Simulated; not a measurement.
Mg: single-point calculation

The run: single-point calculation of Mg (R-3m, 3 atoms in the cell). Method and program: DFT PBE, scalar-relativistic, plane waves, PAW, no spin polarisation.

The structure derives from a Materials Project entry. It belongs to a series of runs on one base structure; here: input drawn at random.

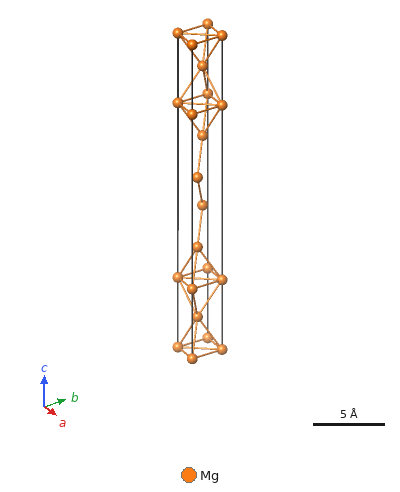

*The structure (ball-and-stick view of the cell 3 times as large as that of the calculation, set on its symmetry axes, seen slightly off an axis).*

Near neighbours in the crystal (not all of them lie inside the picture): Mg has 12 Mg at 3.15 to 3.19 Å.

### Input
```yaml
crystal:
  lattice:
    - [1.5926943142, 0.9195424911, 7.6998773267]
    - [-1.5926943142, 0.9195424911, 7.6998773267]
    - [0.0, -1.8390849821, 7.6998773267]
  atoms:
    - { symbol: Mg, position: [0.0, 0.0, 0.0] }
    - { symbol: Mg, position: [0.22193559, 0.22193559, 0.22193559] }
    - { symbol: Mg, position: [0.77806441, 0.77806441, 0.77806441] }
basis:
  ecutwfc: 420
kpoints:
  mp_grid: { grid: [6, 6, 6] }
hamiltonian:
  xc: pbe
scf:
  occupations: { method: gaussian, width: 0.1 }
output:
  forces: true
  stress: true
  eigenvalues: true
```

Hardware: 1 thread of an x86-64 CPU, shared host.

Run as:
```bash
dft run input.yaml --threads 1 --pin off --max-ram 1331MiB --backend cpu --events-out ev --progress --plain --runs-dir out
```

### The program's output
```
basis.fft_grid_basis auto: the FFT boxes are laid along the combinations [[1, 0, -1], [0, 1, -1], [0, 0, 1]] of the cell's own vectors, 3.185, 3.185 and 7.916 Å long. The dense box has 24×24×54 points. Along the cell's own vectors, as sized, it would have 54×54×54, 5.06 times as many. Of the 12 symmetry operations that the crystal satisfies within crystal.symmetry.tolerance (time reversal apart; of a slab, those that keep its plane) the dense box along the cell's own vectors carries 12, and the one as laid loses 8 of those. basis.fft_grid_basis: typed keeps the cell's own vectors: state it where this run's energies or levels are differenced outside the engine with another run's, or held beside a run that keeps those vectors.
Engine: dft, x86_64-unknown-linux-gnu
Pseudopotentials: kind: paw
Pseudopotential: Mg, paw, valence charge 10, recommended cutoff 420 eV (normal), Mg.paw
Functional definition: PBE
  parameter kappa = 0.804
  parameter beta = 0.06672455060314922
  exchange = pbe_x(kappa = kappa, mu = beta*pi^2/3)
  correlation = pbe_c(beta = beta)
Crystal: 3 atoms, lattice volume = 67.661 Å³
Basis set: ecut = 420 eV, 1321 PW (Γ), FFT grids on a1−a3, a2−a3, a3, exchange–correlation on 48×48×108 points (8 copies of the dense FFT grid, shifted against one another)
Bands: 19, of which v1, the nominal top of the filled ones, is band 15 counted from 1 (14 counted from 0)
Symmetry: 12 space group operations
Space group: R-3m (ITA 166), of the structure as read, at distance tolerance 4.1e-5 Å
k-points: 32 of 216
Non-local potential: Mg, projectors of the file, l = 0: 3, l = 1: 2, l = 2: 1
PAW form: soft (Blöchl's): semilocal exchange-correlation on the pseudo side does not see the compensation charge
PAW one-centre angular grid: Mg, 110 points (default); XC on 64 Gauss nodes
Initial density: superposition of atomic densities (neutral atoms: chi_scale 0, normalization atom), corrected by the library's trained network
Initial wavefunctions: pseudopotential atomic-orbital guess
Functional: x = pbe(κ = 0.804, μ = 0.2195149727645171), c = pbe(β = 0.06672455060314922)
SCF iter   1: F=—  HF=-5771.304815 eV  |F-HF|=—  |Δ(HF+E_count)|=         —  Δρ=1.07e-3  dr2=1.66e-3  ethr=1.77e-3  ⟨swp⟩=5.1  Hψ=2680  notcnv=0
preconditioner: auto → Kerker (q_TF=auto, 2.382 Å⁻¹)  [metal: Δε(μ)=0.045 eV  Ē_g=5.889 eV  σ=0.100 eV  W_gap=0.24  n_scr=16 (ndim 8)  ℏωp=11.1 eV  f_vac=0.000  D(μ)=2.27/eV (n_scr^D=18)]
SCF iter   2: F=—  HF=-5771.304108 eV  |F-HF|=—  |Δ(HF+E_count)|=   7.07e-4  Δρ=7.22e-4  dr2=7.58e-4  ethr=5.52e-6  ⟨swp⟩=2.3  Hψ=1115  notcnv=0
SCF iter   3: F=—  HF=-5771.304080 eV  |F-HF|=—  |Δ(HF+E_count)|=   2.81e-5  Δρ=2.77e-4  dr2=3.37e-5  ethr=2.53e-6  ⟨swp⟩=1.6  Hψ=651  notcnv=0
SCF iter   4: F=—  HF=-5771.304046 eV  |F-HF|=—  |Δ(HF+E_count)|=   3.40e-5  Δρ=1.15e-4  dr2=6.09e-6  ethr=1.12e-7  ⟨swp⟩=2.0  Hψ=1001  notcnv=0
SCF iter   5: F=—  HF=-5771.304044 eV  |F-HF|=—  |Δ(HF+E_count)|=   2.56e-6  Δρ=3.52e-5  dr2=4.77e-7  ethr=2.03e-8  ⟨swp⟩=2.0  Hψ=1024  notcnv=0
SCF iter   6: F=-5771.304043 eV  HF=-5771.304043 eV  |F-HF|=1.92e-8  |Δ(HF+E_count)|=   3.64e-7  Δρ=5.49e-6  dr2=2.48e-8  ethr=3.33e-10  ⟨swp⟩=5.2  Hψ=2347  notcnv=0
SCF 1 converged in 6 iterations: F = -5771.304043 eV  dr2 = 2.48e-8
  greatest PAW one-centre occupation: 1.000 electrons in one spin orbital (limit 2), on the Mg atom at site 2 (counted from 0), in its partial waves of l = 0
```

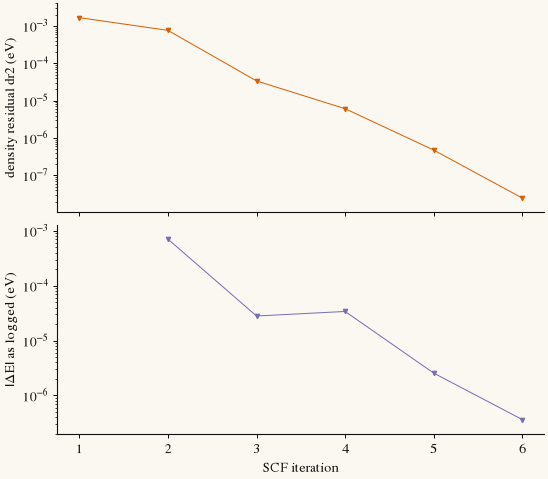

*Convergence of the self-consistent field: density residual dr2 and size of the energy change against the SCF iteration.*

The residual falls at every step.

```
SCF converged after 6 iterations
Free energy (F): -5771.304043 eV
Harris-Foulkes:  -5771.304043 eV  (|F-HF|=1.92e-8)
Internal energy: -5771.292720 eV  (E = F + TS)
E sigma→0 (E₀):  -5771.298382 eV
Entropy (-TS):   -0.011323 eV (-3.774 meV/atom)
Fermi energy:    5.739807 eV
--- Per-component energies (eV) ---
  E_band       = -1067.520098
  E_kinetic    = 224.947045
  E_local      = -4840.223090  (includes V_loc(G=0)·N_el)
  E_nonlocal   = 287.025814
  E_hartree    = 1727.730079
  E_xc         = -85.447988
  E_vxc        = -110.239009  (∫ρ·V_xc dr)
  E_paw        = -877.422964  (= ΣΔE_a)
  E_vpaw       = -84.494000  (= ΣTr[D̂ρ^β])
  E_aug_tail   = -0.000010  (compensation charges beyond the density's cutoff)
  E_ewald      = -2207.901607
  E_smearing   = -0.011323  (= −TS)
  E_closure    = 0.000000  (closes the sum)
  Σ components = -5771.304043   (vs F -5771.304043, Δ=0.00e0)
--- Forces (eV/Å), atoms counted from 1 ---
  atom   1  Mg     0.00000000    -0.00000000     0.00000000
  atom   2  Mg    -0.00000000     0.00000000     0.00717715
  atom   3  Mg    -0.00000000    -0.00000000    -0.00717715
  max |Σ_I F_I| component: 4.63e-18 eV/Å
--- Stress (GPa, compression-positive) ---
        0.639386       0.000000      -0.000000
        0.000000       0.639386       0.000000
        0.000000       0.000000       0.962684
  P = ⅓ Tr σ = 0.7472 GPa (7.472 kbar)
--- Band table (eV; the first three rows and the last of 32) ---
  k-point 0: bands = ["-70.1851", "-70.1753", "-70.1737", "-36.9459", "-36.9396", "-36.9256", "-36.9256", "-36.9161", "-36.9161", "-36.9150", "-36.9129", "-36.9129", "-1.2105", "1.2987", "1.3149", "8.5381", "8.5452", "16.9564", "16.9564"]
  k-point 1: bands = ["-70.1846", "-70.1748", "-70.1733", "-36.9452", "-36.9393", "-36.9303", "-36.9272", "-36.9214", "-36.9191", "-36.9178", "-36.9161", "-36.9141", "-0.6514", "1.5749", "2.1223", "8.4971", "9.5227", "12.1570", "13.1116"]
  k-point 2: bands = ["-70.1836", "-70.1736", "-70.1726", "-36.9463", "-36.9449", "-36.9361", "-36.9305", "-36.9303", "-36.9271", "-36.9213", "-36.9190", "-36.9167", "1.0034", "2.9145", "3.9825", "7.3487", "8.6553", "9.7744", "10.7013"]
  k-point 31: bands = ["-70.1851", "-70.1755", "-70.1736", "-36.9520", "-36.9273", "-36.9257", "-36.9257", "-36.9212", "-36.9157", "-36.9157", "-36.9132", "-36.9132", "-0.5797", "-0.5681", "4.1297", "4.6267", "13.6459", "13.6614", "16.7934"]
```

### Key numbers

- outcome: converged
- space group (tolerance 0.01 Å): R-3m (166)
- electrons treated: 30
- free energy: −5771.3040 eV
- Fermi energy: 5.740 eV
- gap on the k-point mesh: none (metallic)
- pressure: 0.75 GPa
- largest force (length of the vector): 0.007 eV/Å
- wall time: 3.7 s
- peak memory: 0.33 GiB
